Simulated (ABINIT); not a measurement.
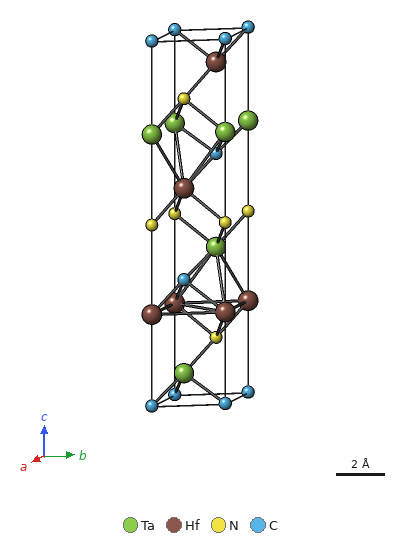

Fig. 1: The input geometry (ball-and-stick view of the cell 3 times as large as that of the calculation, set on its symmetry axes, seen slightly off an axis). An atom can appear more than once, as a periodic image.

**HfTaCN: band-structure run (part 1 of 3)**

The run: band-structure run of HfTaCN (4 atoms in the cell). Method and program: Kohn-Sham DFT of a periodic cell, TB-mBJ, JTH PAW LDA v2.0, no spin polarisation (ABINIT 10.8.3).

The structure derives from a Materials Project entry.

The input
```
ndtset 2

pp_dirpath "./"
pseudos "Ta.LDA_PW-JTH.xml, Hf.LDA_PW-JTH.xml, N.LDA_PW-JTH.xml, C.LDA_PW-JTH.xml"

acell 5.5537345323 5.5537345323 5.5537345323 Angstrom
rprim
     0.2875465555     0.1660150812     0.9432687694
    -0.2875465555     0.1660150812     0.9432687694
     0.0000000000    -0.3320301624     0.9432687694
ntypat 4
znucl 73 72 7 6
natom 4
typat 1 2 3 4
xred
     0.2536610000     0.2536610000     0.2536610000
     0.7470770000     0.7470770000     0.7470770000
     0.5017360000     0.5017360000     0.5017360000
     0.9975260000     0.9975260000     0.9975260000

ecut 843.552974 eV
pawecutdg 53.0

ixc -208012
usekden 1
pawxcdev 0

occopt 3
tsmear 0.00183747

nstep 100
diemix 0.3
optforces 0
optstress 0

iomode 3
prtwf 0
prteig 0
prtebands 0
enunit 1
prtden1 1
prtkden1 1

kptopt1 1
ngkpt1 7 7 7
nshiftk1 1
shiftk1 0.0 0.0 0.0
nband1 21
tolvrs1 1.0e-7

iscf2 -2
getden2 1
getkden2 1
nband2 27
nbdbuf2 4
tolwfr2 1.0e-11
kptopt2 -2
ndivsm2 8
prteig2 1
kptbounds2
     0.0000000000     0.0000000000     0.0000000000
     0.5000000000     0.0000000000     0.0000000000
     0.5000000000     0.1873172781    -0.1873172781
```

Run on 4 threads of Intel Xeon (Sapphire Rapids), 32 GiB of memory available, shared host.

Run as:
```bash
mpirun --bind-to none -np 4 abinit run.abi > log 2>&1
```

Log
```
.Version 10.8.3 of ABINIT
 DATASET    1 : space group R3 m (#160); Bravais hR (rhombohedral)
================================================================================
 Values of the parameters that define the memory need for DATASET  1.
     intxc =       0    ionmov =       0      iscf =       7    lmnmax =      18
     lnmax =       6     mgfft =      54  mpssoang =       3    mqgrid =    3001
     natom =       4  nloc_mem =       2    nspden =       1   nspinor =       1
    nsppol =       1      nsym =       6    n1xccc =       1    ntypat =       4
    occopt =       3   xclevel =       2
       mpw =        2606          nfft =      157464          nkpt =          44
Pmy_natom=         1
 PAW method is used; the additional fine FFT grid is defined by:
   mgfftf=        72    nfftf =    373248
================================================================================
================================================================================

 DATASET    2 : space group R3 m (#160); Bravais hR (rhombohedral)
================================================================================
 Values of the parameters that define the memory need for DATASET  2.
     intxc =       0    ionmov =       0      iscf =      -2    lmnmax =      18
     lnmax =       6     mgfft =      54  mpssoang =       3    mqgrid =    3001
     natom =       4  nloc_mem =       2    nspden =       1   nspinor =       1
    nsppol =       1      nsym =       6    n1xccc =       1    ntypat =       4
    occopt =       3   xclevel =       2
       mpw =        2591          nfft =      157464          nkpt =          22
Pmy_natom=         1
 PAW method is used; the additional fine FFT grid is defined by:
   mgfftf=        72    nfftf =    373248
================================================================================
================================================================================

--------------------------------------------------------------------------------
------------- Echo of variables that govern the present computation ------------
--------------------------------------------------------------------------------
 -outvars: echo values of preprocessed input variables --------
            acell      1.0495037242E+01  1.0495037242E+01  1.0495037242E+01 Bohr
              amu      1.80947900E+02  1.78490000E+02  1.40067400E+01
                       1.20110000E+01
           diemix      3.00000000E-01
             ecut      3.10000000E+01 Hartree
           enunit           1
           getden1          0
           getden2          1
          getkden1          0
          getkden2          1
             iscf1          7
             iscf2         -2
              ixc     -208012
           jdtset        1    2
           kptopt1          1
           kptopt2         -2
         kptrlatt        7    0    0      0    7    0      0    0    7
          kptrlen1     4.22493653E+01
          kptrlen2     3.00000000E+01
            natom           4
            nband1         21
            nband2         27
           nbdbuf1          0
           nbdbuf2          4
           ndtset           2
           ndivsm1          0
           ndivsm2          8
            ngfft          54      54      54
          ngfftdg          72      72      72
             nkpt1         44
             nkpt2         22
            nstep         100
             nsym           6
           ntypat           4
           occopt           3
        optforces           0
        optstress           0
        pawecutdg      5.30000000E+01 Hartree
         pawxcdev           0
        prtebands           0
           prteig1          0
           prteig2          1
          prtkden           1
            prtwf           0
            rprim      2.8754655550E-01  1.6601508120E-01  9.4326876940E-01
                      -2.8754655550E-01  1.6601508120E-01  9.4326876940E-01
                       0.0000000000E+00 -3.3203016240E-01  9.4326876940E-01
           shiftk1     0.00000000E+00  0.00000000E+00  0.00000000E+00
           shiftk2     5.00000000E-01  5.00000000E-01  5.00000000E-01
          spgroup         160
           tolvrs1     1.00000000E-07
           tolvrs2     0.00000000E+00
           tolwfr1     0.00000000E+00
           tolwfr2     1.00000000E-11
           tsmear      1.83747000E-03 Hartree
            typat      1  2  3  4
          usekden           1
           useylm           1
           xangst     -2.7020263559E-17  2.5998397756E-17  3.9865345038E+00
                       1.9212838360E-17 -2.8921778712E-16  1.1741056913E+01
                       3.7578165992E-18 -5.1970353399E-17  7.8852794707E+00
                       2.8715809954E-17 -2.5777951807E-17  1.5677111647E+01
            xcart     -5.1060897975E-17  4.9129851471E-17  7.5334584037E+00
                       3.6307002601E-17 -5.4654240839E-16  2.2187381994E+01
                       7.1012442038E-18 -9.8209734591E-17  1.4901018626E+01
                       5.4265016297E-17 -4.8713269002E-17  2.9625447458E+01
             xred      2.5366100000E-01  2.5366100000E-01  2.5366100000E-01
                       7.4707700000E-01  7.4707700000E-01  7.4707700000E-01
                       5.0173600000E-01  5.0173600000E-01  5.0173600000E-01
                       9.9752600000E-01  9.9752600000E-01  9.9752600000E-01
            znucl       73.00000   72.00000    7.00000    6.00000

================================================================================

 chkinp: Checking input parameters for consistency, jdtset=   1.

 chkinp: Checking input parameters for consistency, jdtset=   2.

================================================================================
== DATASET  1 ==================================================================

--- !DatasetInfo
iteration_state: {dtset: 1, }
dimensions: {natom: 4, nkpt: 44, mband: 21, nsppol: 1, nspinor: 1, nspden: 1, mpw: 2606, }
cutoff_energies: {ecut:  31.0, pawecutdg:  53.0, }
electrons: {nelect:   3.40000000E+01, charge:   0.00000000E+00, occopt:   3.00000000E+00, tsmear:   1.83747000E-03, }
meta: {optdriver: 0, ionmov: 0, optcell: 0, iscf: 7, paral_kgb: 0, }
...

 Real(R)+Recip(G) space primitive vectors, cartesian coordinates (Bohr,Bohr^-1):
 R(1)=  3.0178118  1.7423345  9.8996409  G(1)=  0.1656830  0.0956571  0.0336713
 R(2)= -3.0178118  1.7423345  9.8996409  G(2)= -0.1656830  0.0956571  0.0336713
 R(3)=  0.0000000 -3.4846689  9.8996409  G(3)=  0.0000000 -0.1913142  0.0336713
 Unit cell volume ucvol=  3.1231610E+02 bohr^3
 Angles (23,13,12)=  3.34222575E+01  3.34222575E+01  3.34222575E+01 degrees

 Coarse grid specifications (used for wave-functions):

 getcut: wavevector=  0.0000  0.0000  0.0000  ngfft=  54  54  54
         ecut(hartree)=     31.000   => boxcut(ratio)=   2.05426

 Fine grid specifications (used for densities):

 getcut: wavevector=  0.0000  0.0000  0.0000  ngfft=  72  72  72
         ecut(hartree)=     53.000   => boxcut(ratio)=   2.09338

--- Pseudopotential description ------------------------------------------------
- pspini: atom type   1  psp file is ./Ta.LDA_PW-JTH.xml
 Pseudopotential format is: paw10
 basis_size (lnmax)=  6 (lmn_size= 18), orbitals=   0   0   1   1   2   2
 Spheres core radius: rc_sph= 2.41973345
 Shapefunction is SIN type: shapef(r)=[sin(pi*r/rshp)/(pi*r/rshp)]**2
 Radius for shape functions =  2.11065461
 Compensation charge density is not taken into account in XC energy/potential

- pspini: atom type   2  psp file is ./Hf.LDA_PW-JTH.xml
 Pseudopotential format is: paw10
 basis_size (lnmax)=  6 (lmn_size= 18), orbitals=   0   0   1   1   2   2
 Spheres core radius: rc_sph= 2.41119446
 Shapefunction is SIN type: shapef(r)=[sin(pi*r/rshp)/(pi*r/rshp)]**2
 Radius for shape functions =  2.41119446
 Compensation charge density is not taken into account in XC energy/potential

- pspini: atom type   3  psp file is ./N.LDA_PW-JTH.xml
 Pseudopotential format is: paw10
 basis_size (lnmax)=  4 (lmn_size=  8), orbitals=   0   0   1   1
 Spheres core radius: rc_sph= 1.20497474
 Shapefunction is SIN type: shapef(r)=[sin(pi*r/rshp)/(pi*r/rshp)]**2
 Radius for shape functions =  1.00243812
 Compensation charge density is not taken into account in XC energy/potential

- pspini: atom type   4  psp file is ./C.LDA_PW-JTH.xml
 Pseudopotential format is: paw10
 basis_size (lnmax)=  4 (lmn_size=  8), orbitals=   0   0   1   1
 Spheres core radius: rc_sph= 1.50736703
 Shapefunction is SIN type: shapef(r)=[sin(pi*r/rshp)/(pi*r/rshp)]**2
 Radius for shape functions =  1.30052589
 Compensation charge density is not taken into account in XC energy/potential

   5.93408240E+03                                ecore*ucvol(ha*bohr**3)
--------------------------------------------------------------------------------

================================================================================

--- !BeginCycle
iteration_state: {dtset: 1, }
solver: {iscf: 7, nstep: 100, nline: 4, wfoptalg: 10, }
tolerances: {tolvrs: 1.00E-07, }
...

     iter   Etot(hartree)      deltaE(h)  residm     vres2
 ETOT  1  -96.004309846776    -9.600E+01 5.504E+00 1.585E+04
 ETOT  2  -101.30364128189    -5.299E+00 2.044E-01 1.506E+04
 ETOT  3  -101.38605436229    -8.241E-02 5.868E-02 7.863E+03
 ETOT  4  -101.63204808560    -2.460E-01 2.542E-02 5.283E+02
 ETOT  5  -101.62735000414     4.698E-03 2.192E-02 3.396E+02
 ETOT  6  -101.63312733728    -5.777E-03 6.798E-03 3.069E+01
 ETOT  7  -101.59268769573     4.044E-02 5.699E-03 2.889E+01
 ETOT  8  -101.59826207504    -5.574E-03 1.853E-03 1.223E+01
 ETOT  9  -101.61003295653    -1.177E-02 1.583E-03 8.501E+00
 ETOT 10  -101.60498683148     5.046E-03 1.133E-03 1.628E+00
 ETOT 11  -101.60825044148    -3.264E-03 1.238E-03 1.373E+00
 ETOT 12  -101.60599402084     2.256E-03 8.571E-04 3.082E-01
 ETOT 13  -101.60674901728    -7.550E-04 9.514E-04 1.600E-01
 ETOT 14  -101.60653087460     2.181E-04 5.799E-04 7.570E-02
 ETOT 15  -101.60644553977     8.533E-05 5.832E-04 3.535E-02
 ETOT 16  -101.60645940690    -1.387E-05 3.578E-04 1.725E-02
 ETOT 17  -101.60644346568     1.594E-05 3.203E-04 8.672E-03
 ETOT 18  -101.60643883525     4.630E-06 2.096E-04 4.242E-03
 ETOT 19  -101.60643769996     1.135E-06 1.733E-04 2.153E-03
 ETOT 20  -101.60643838869    -6.887E-07 1.195E-04 9.982E-04
 ETOT 21  -101.60643411987     4.269E-06 9.999E-05 4.965E-04
 ETOT 22  -101.60645706187    -2.294E-05 6.727E-05 2.619E-04
 ETOT 23  -101.60644637210     1.069E-05 6.545E-05 1.221E-04
 ETOT 24  -101.60644867956    -2.307E-06 3.767E-05 6.367E-05
 ETOT 25  -101.60644292443     5.755E-06 4.955E-05 3.035E-05
 ETOT 26  -101.60645010307    -7.179E-06 2.880E-05 1.390E-05
 ETOT 27  -101.60644826403     1.839E-06 4.216E-05 6.789E-06
 ETOT 28  -101.60644814411     1.199E-07 2.587E-05 3.326E-06
 ETOT 29  -101.60644796399     1.801E-07 3.840E-05 1.624E-06
 ETOT 30  -101.60644809543    -1.314E-07 2.417E-05 7.935E-07
 ETOT 31  -101.60644810476    -9.323E-09 3.604E-05 3.902E-07
 ETOT 32  -101.60644816815    -6.339E-08 2.287E-05 1.904E-07
 ETOT 33  -101.60644814411     2.403E-08 3.413E-05 9.348E-08

 At SCF step   33       vres2   =  9.35E-08 < tolvrs=  1.00E-07 =>converged.

Result for kinetic energy density :

--------------------------------------------------------------------------------
 Total kinetic energy density [Ha/Bohr^3]
)     Maximum=    2.2696E+00  at reduced coord.    0.5000    0.5000    0.5000
)     Minimum=    7.1920E-03  at reduced coord.    0.1250    0.1250    0.1250
   Integrated=    2.0491E+01
--------------------------------------------------------------------------------

--- !ResultsGS
iteration_state: {dtset: 1, }
comment   : Summary of ground state results
lattice_vectors:
- [  3.0178118,   1.7423345,   9.8996409, ]
- [ -3.0178118,   1.7423345,   9.8996409, ]
- [  0.0000000,  -3.4846689,   9.8996409, ]
lattice_lengths: [  10.49504,   10.49504,   10.49504, ]
lattice_angles: [ 33.422,  33.422,  33.422, ] # degrees, (23, 13, 12)
lattice_volume:   3.1231610E+02
convergence: {deltae:  2.403E-08, res2:  9.348E-08, residm:  3.413E-05, diffor:  0.000E+00, }
etotal    :  -1.01606448E+02
entropy   :   0.00000000E+00
fermie    :   1.55989292E-01
cartesian_stress_tensor: null
pressure_GPa: null
xred      :
- [  2.5366E-01,   2.5366E-01,   2.5366E-01, Ta]
- [  7.4708E-01,   7.4708E-01,   7.4708E-01, Hf]
- [  5.0174E-01,   5.0174E-01,   5.0174E-01,  N]
- [  9.9753E-01,   9.9753E-01,   9.9753E-01,  C]
cartesian_forces: null
force_length_stats: {min: null, max: null, mean: null, }
...

 Integrated electronic density in atomic spheres:
 ------------------------------------------------
 Atom  Sphere_radius  Integrated_density
    1        2.41973         10.55396809
    2        2.41119          9.56240966
    3        1.20497          2.54077619
    4        1.50737          2.50662139

================================================================================

 ----iterations are completed or convergence reached----

 Mean square residual over all n,k,spin=   13.001E-08; max=  34.130E-06
 reduced coordinates (array xred) for    4 atoms
       0.253661000000      0.253661000000      0.253661000000
       0.747077000000      0.747077000000      0.747077000000
       0.501736000000      0.501736000000      0.501736000000
       0.997526000000      0.997526000000      0.997526000000
 rms dE/dt=  0.0000E+00; max dE/dt=  0.0000E+00; dE/dt below (all hartree)
    1       0.000000000000      0.000000000000      0.000000000000
    2       0.000000000000      0.000000000000      0.000000000000
    3       0.000000000000      0.000000000000      0.000000000000
    4       0.000000000000      0.000000000000      0.000000000000
```

The TB-mBJ band structure behind this (4 atoms in its input) needed 12 min of wall time on 4 MPI ranks of Intel Xeon Platinum 8488C (Sapphire Rapids). The machine was shared with other jobs.
